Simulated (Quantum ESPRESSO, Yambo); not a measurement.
Two runs on GaN (F-43m).

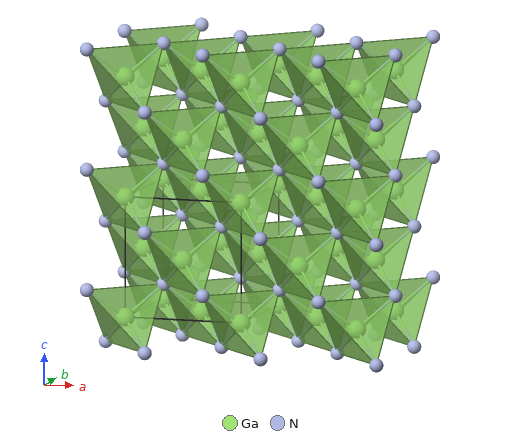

The structure (gallium green, nitrogen light blue). 2×1×2 conventional cells are drawn. Some periodic images of atoms are drawn too.

```
Ga N
1.0
     0.00000    2.25350    2.25350
     2.25350    0.00000    2.25350
     2.25350    2.25350    0.00000
Ga N
1 1
Direct
  0.00000 0.00000 0.00000
  0.75000 0.75000 0.75000
```

The cell and positions are those that the Materials Project relaxed with its own functionals (PBE, PBE+U or r2SCAN), kept fixed. This is not the form that GaN usually takes at ambient conditions.

The first (Yambo, G0W0 on PBE, norm-conserving files, 4×4×4 mesh, 108 bands, screening to 210.9 eV, Godby-Needs plasmon pole) moved the gap on the mesh from 1.75 eV to 2.56 eV.

Q: What gap does the second give (Yambo, evGW0 on PBE, norm-conserving files, 4×4×4 mesh, 108 bands, screening to 210.9 eV, Godby-Needs plasmon pole, carried to self-consistency)?

2.68 eV, that is +0.12 eV from the first. Updating the levels in G widens the gap a little.

The 4×4×4 mesh is coarse for this cell, which bears on the long-range parts of exchange and screening.

The many-body steps are scalar-relativistic: spin-orbit coupling is not in them.

Wall times in the study that this comes from, which may hold more runs than are used here (PBE, GaN, 2 atoms, cutoff 104 Ry), all on 8 MPI ranks of Intel Xeon Platinum 8375C at 2.90GHz (Ice Lake), shared host:

| program | run | k-mesh | bands | wall time |
| --- | --- | --- | --- | --- |
| Quantum ESPRESSO's pw.x | SCF | 8×8×8 | – | 7.9 s |
| Quantum ESPRESSO's pw.x | states at fixed density | 4×4×4 | 108 | 5.3 s |

Each time is that of one step. Some steps read the files of earlier runs, which need not all be listed here.

[Paths, hosts, dates, memory and timing lines, banners, echoed tables and standing remarks are left out of the program output.]

[Logs are printed without paths, hosts, clocks, repeated set-up lines and the standing remarks that a program may print on its own settings, such as how far it seeks lower states.]

[Runs of the session that timed out or met a known fault of the program may be left out.]

[Hosts, paths, dates, database ids (printed as entryN), source tags and the programs' standing remarks are cut or masked in the printed files.]

[This study's Quantum ESPRESSO runs used version 7.5.]
